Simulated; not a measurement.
# C2H4IN: a spread of methods and bases, part 2 of 2

Gaussian basis; the settings change from run to run.

## Step 7: revPBE0/def2-mTZVPP

This run has high accuracy.

Input file in.yaml:

```yaml
crystal:
  periodic: [false, false, false]
  atoms:
    - {symbol: C, position_ang: [-0.284821, 1.172407, -0.132716]}
    - {symbol: C, position_ang: [-0.169656, -0.147759, -0.235770]}
    - {symbol: N, position_ang: [0.800814, -0.945498, 0.327126]}
    - {symbol: I, position_ang: [-1.485054, -1.223740, -1.465932]}
    - {symbol: H, position_ang: [-1.020738, 1.726438, -0.693169]}
    - {symbol: H, position_ang: [0.385920, 1.723318, 0.519597]}
    - {symbol: H, position_ang: [0.512401, -1.874647, 0.587134]}
    - {symbol: H, position_ang: [1.353332, -0.487721, 1.037929]}
basis:
  gaussian: {orbitals: def2-mTZVPP}
hamiltonian: {xc: {name: revPBE0}}
accuracy: high
```

On the command line:

```console
$ dft run in.yaml --threads 2 --pin off --events-out ev --progress --plain --max-ram 4352MiB
```

What it wrote, cut to the lines that bear on the results:

```text
Functional definition: revPBE0
  name "revPBE0"
  cite "Zhang & Yang, Phys. Rev. Lett. 80, 890 (1998) doi:10.1103/PhysRevLett.80.890"
  cite "Adamo & Barone, J. Chem. Phys. 110, 6158 (1999) doi:10.1063/1.478522"
  cite "Perdew, Burke & Ernzerhof, Phys. Rev. Lett. 77, 3865 (1996) doi:10.1103/PhysRevLett.77.3865"
[...]
2437 factors; integrals over basis functions are off by at most 8.9e-9 eV
[...]
mean field -11728.07270178 eV, -430.9987222173 hartree, gradient 5.8e-8 eV, S^2 0.000000; 0 other end points of the search recorded, 0 dependent functions left out
reference -11728.07270455 eV, -430.9987223190 hartree; 24, 24 occupied and 94, 94 virtual orbitals, 2437 factors
Total energy: -11728.07270455 eV, -430.9987223190 hartree
```

It took 5.5 s on 2 threads of Arm Neoverse V2, shared host; peak memory 0.47 GiB.

## Step 8: revPBE0/def2-TZVP

Set apart from the defaults: atoms shaken by 0.03 Å, a point charge of 1.00 e beside it.

Input file in.yaml:

```yaml
crystal:
  periodic: [false, false, false]
  atoms:
    - {symbol: C, position_ang: [-0.268162, 1.149935, -0.132945]}
    - {symbol: C, position_ang: [-0.143956, -0.114065, -0.210106]}
    - {symbol: N, position_ang: [0.819720, -0.976954, 0.328998]}
    - {symbol: I, position_ang: [-1.452788, -1.257622, -1.399859]}
    - {symbol: H, position_ang: [-1.070959, 1.764034, -0.702092]}
    - {symbol: H, position_ang: [0.361688, 1.717400, 0.500039]}
    - {symbol: H, position_ang: [0.534633, -1.877801, 0.540234]}
    - {symbol: H, position_ang: [1.384636, -0.469261, 1.023565]}
basis:
  gaussian: {orbitals: def2-TZVP, point_charges: [{charge: 1.00, position_ang: [4.575, 0.679, 0.489]}]}
hamiltonian: {xc: {name: revPBE0}}
output: {forces: true}
```

The command is unchanged.

What it wrote, cut to the lines that bear on the results:

```text
Functional definition: revPBE0
  name "revPBE0"
  cite "Zhang & Yang, Phys. Rev. Lett. 80, 890 (1998) doi:10.1103/PhysRevLett.80.890"
  cite "Adamo & Barone, J. Chem. Phys. 110, 6158 (1999) doi:10.1063/1.478522"
  cite "Perdew, Burke & Ernzerhof, Phys. Rev. Lett. 77, 3865 (1996) doi:10.1103/PhysRevLett.77.3865"
[...]
1109 factors; their error is unknown
[...]
mean field -11730.39619274 eV, -431.0841089352 hartree, gradient 5.0e-5 eV, S^2 0.000000; 0 other end points of the search recorded, 0 dependent functions left out
[...]
reference -11730.39622559 eV, -431.0841101422 hartree; 24, 24 occupied and 143, 143 virtual orbitals, 1109 factors
Total energy: -11730.39622559 eV, -431.0841101422 hartree
Atom 0 at    -0.268162     1.149935    -0.132945 Å, force    -2.145287     4.451517    -1.172114 eV/Å
Atom 1 at    -0.143956    -0.114065    -0.210106 Å, force    -0.114829    -4.624433    -0.792808 eV/Å
Atom 2 at     0.819720    -0.976954     0.328998 Å, force     1.355534     3.563302    -0.256216 eV/Å
Atom 3 at    -1.452788    -1.257622    -1.399859 Å, force    -0.218748    -0.004325    -0.170947 eV/Å
Atom 4 at    -1.070959     1.764034    -0.702092 Å, force     1.571219    -1.361969     1.089345 eV/Å
Atom 5 at     0.361688     1.717400     0.500039 Å, force     0.690488     0.675695     0.723443 eV/Å
Atom 6 at     0.534633    -1.877801     0.540234 Å, force    -0.573070    -1.758928     0.733833 eV/Å
Atom 7 at     1.384636    -0.469261     1.023565 Å, force    -0.557887    -0.918387    -0.053997 eV/Å
Dipole moment:    -0.108840    -0.054593     0.249570 e Å
```

It took 3.1 s on 2 threads of Arm Neoverse V2, shared host; peak memory 0.35 GiB.

Largest force 5.079 eV/Å, dipole 1.33 D.

## Step 9: B2GP-PLYP/STO-3G

Options: charge -1, multiplicity 2, atoms shaken by 0.03 Å.

Input file in.yaml:

```yaml
crystal:
  periodic: [false, false, false]
  atoms:
    - {symbol: C, position_ang: [-0.269295, 1.173576, -0.170644]}
    - {symbol: C, position_ang: [-0.115595, -0.168084, -0.221797]}
    - {symbol: N, position_ang: [0.820436, -0.934784, 0.371393]}
    - {symbol: I, position_ang: [-1.503377, -1.206654, -1.455154]}
    - {symbol: H, position_ang: [-0.990429, 1.722821, -0.720260]}
    - {symbol: H, position_ang: [0.359599, 1.744213, 0.471001]}
    - {symbol: H, position_ang: [0.489482, -1.918693, 0.618732]}
    - {symbol: H, position_ang: [1.317224, -0.536064, 1.035051]}
basis:
  gaussian: {orbitals: STO-3G}
total_charge: -1
magnetization: {spin_polarized: true, initial_magnetization: 1}
hamiltonian: {xc: {name: B2GP-PLYP}}
```

Launched as before.

What it wrote, cut to the lines that bear on the results:

```text
Functional definition: B2GP-PLYP
  name "B2GP-PLYP"
  cite "Karton, Tarnopolsky, Lamère, Schatz & Martin, J. Phys. Chem. A 112, 12868 (2008) doi:10.1021/jp801805p"
  cite "Becke, Phys. Rev. A 38, 3098 (1988) doi:10.1103/PhysRevA.38.3098"
  cite "Lee, Yang & Parr, Phys. Rev. B 37, 785 (1988) doi:10.1103/PhysRevB.37.785"
[...]
553 factors; integrals over basis functions are off by at most 2.7e-5 eV
[...]
mean field -190023.15767764 eV, -6983.2222423308 hartree, gradient 8.0e-6 eV, S^2 0.777399; 2 other end points of the search recorded, 0 dependent functions left out
21 core orbitals not correlated: weight in the atoms' cores, before any rotation towards them, 1.000 or more for the frozen orbitals, at most 0.000 for the correlated occupied ones
reference -190023.15775876 eV, -6983.2222453119 hartree; 18, 17 occupied and 7, 8 virtual orbitals, 553 factors
second order -4.80912842 eV of doubles, -0.00000000 eV of singles
Total energy: -190024.88904499 eV, -6983.2858689074 hartree
```

Wall time 2 s (2 threads of Arm Neoverse V2, shared host).

⟨S²⟩ 0.777.

## Step 10: BLYP/ANO-RCC-VTZP

Input file in.yaml:

```yaml
crystal:
  periodic: [false, false, false]
  atoms:
    - {symbol: C, position_ang: [-0.284821, 1.172407, -0.132716]}
    - {symbol: C, position_ang: [-0.169656, -0.147759, -0.235770]}
    - {symbol: N, position_ang: [0.800814, -0.945498, 0.327126]}
    - {symbol: I, position_ang: [-1.485054, -1.223740, -1.465932]}
    - {symbol: H, position_ang: [-1.020738, 1.726438, -0.693169]}
    - {symbol: H, position_ang: [0.385920, 1.723318, 0.519597]}
    - {symbol: H, position_ang: [0.512401, -1.874647, 0.587134]}
    - {symbol: H, position_ang: [1.353332, -0.487721, 1.037929]}
basis:
  gaussian: {orbitals: ANO-RCC-VTZP}
hamiltonian: {xc: {name: BLYP}}
output: {forces: true}
```

Same command.

What it wrote, cut to the lines that bear on the results:

```text
Functional definition: BLYP
  name "BLYP"
  cite "Becke, Phys. Rev. A 38, 3098 (1988) doi:10.1103/PhysRevA.38.3098"
  cite "Lee, Yang & Parr, Phys. Rev. B 37, 785 (1988) doi:10.1103/PhysRevB.37.785"
[...]
1489 factors; their error is unknown
[...]
mean field -197263.19864884 eV, -7249.2888405465 hartree, gradient 3.1e-5 eV, S^2 0.000000; 0 other end points of the search recorded, 0 dependent functions left out
[...]
reference -197263.19901163 eV, -7249.2888538786 hartree; 38, 38 occupied and 176, 176 virtual orbitals, 1489 factors
Total energy: -197263.19901163 eV, -7249.2888538786 hartree
Relativity: scalar
Atom 0 at    -0.284821     1.172407    -0.132716 Å, force    -0.047714     0.549645     0.035789 eV/Å
Atom 1 at    -0.169656    -0.147759    -0.235770 Å, force    -0.047150     0.097025     0.022174 eV/Å
Atom 2 at     0.800814    -0.945498     0.327126 Å, force     0.394224    -0.238709     0.010006 eV/Å
Atom 3 at    -1.485054    -1.223740    -1.465932 Å, force    -0.506167    -0.417861    -0.471808 eV/Å
Atom 4 at    -1.020738     1.726438    -0.693169 Å, force    -0.054380     0.110312    -0.045329 eV/Å
Atom 5 at     0.385920     1.723318     0.519597 Å, force     0.068509     0.109512     0.084527 eV/Å
Atom 6 at     0.512401    -1.874647     0.587134 Å, force    -0.029671    -0.317651     0.109426 eV/Å
Atom 7 at     1.353332    -0.487721     1.037929 Å, force     0.222349     0.107727     0.255215 eV/Å
Dipole moment:     0.185996    -0.053622     0.352212 e Å
```

Run time: 9 s. Hardware: 2 threads of Arm Neoverse V2, shared host; peak memory 0.4 GiB.

Largest force 0.808 eV/Å, dipole 1.93 D.

## Step 11: All runs side by side

```csv
level,charge,multiplicity,geometry,functions,energy (eV),time
B2GP-PLYP/x2c-TZVPPall,0,3,scaled,209,-197231.262,35 s
r2SCAN0/x2c-TZVPPall,0,1,relaxed,209,-197259.393,9 s
PBE0-DH/x2c-TZVPPall,0,1,shaken,209,-197235.104,8.5 s
PBE-QIDH/def2-mTZVPP,0,1,relaxed,118,-11715.551,6.5 s
PBEsol/def2-mTZVP,1,2,shaken,105,-11691.836,2 s
revPBE0/def2-mTZVPP,0,1,relaxed,118,-11728.073,5.5 s
revPBE0/def2-TZVP,0,1,"shaken, point charge",167,-11730.396,3.1 s
B2GP-PLYP/STO-3G,-1,2,shaken,46,-190024.889,2 s
BLYP/ANO-RCC-VTZP,0,1,relaxed,214,-197263.199,9 s
```

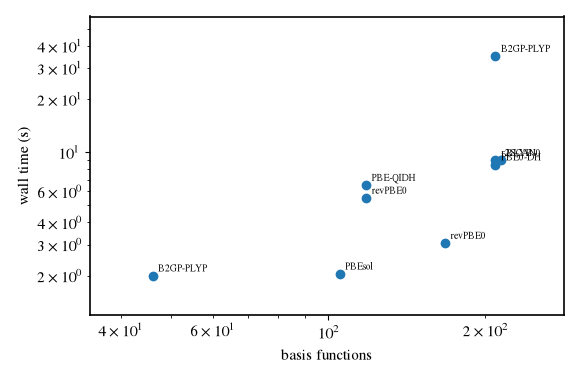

Wall time against the number of basis functions (shared host).

## Step 12: Results

What follows sums up all 2 parts.

```
                                         quantity                         value
                                             runs                             9
                                         quickest         B2GP-PLYP/STO-3G, 2 s
                                          slowest  B2GP-PLYP/x2c-TZVPPall, 35 s
spread of total energies, same state and geometry                   185547.6 eV
                  dipole, same state and geometry                1.93 to 2.04 D
```

B2GP-PLYP/x2c-TZVPPall took 18 times as long as B2GP-PLYP/STO-3G. The jobs differ in tasks and options as well as level. Total energies at one charge and spin differ by 185548 eV between levels, so only differences within one level mean anything. Some of these runs are scalar-relativistic and others not, which shifts the totals of all-electron atoms past neon by eV; core potentials, where a basis has them, take the core out of the total altogether. At the PBE0-D4/def2-TZVP geometry and in the same state, runs without warnings or point charges leave forces up to 0.81 eV/Å (BLYP/ANO-RCC-VTZP). At that geometry and state the dipole changes by 6 % between the lowest and highest value.
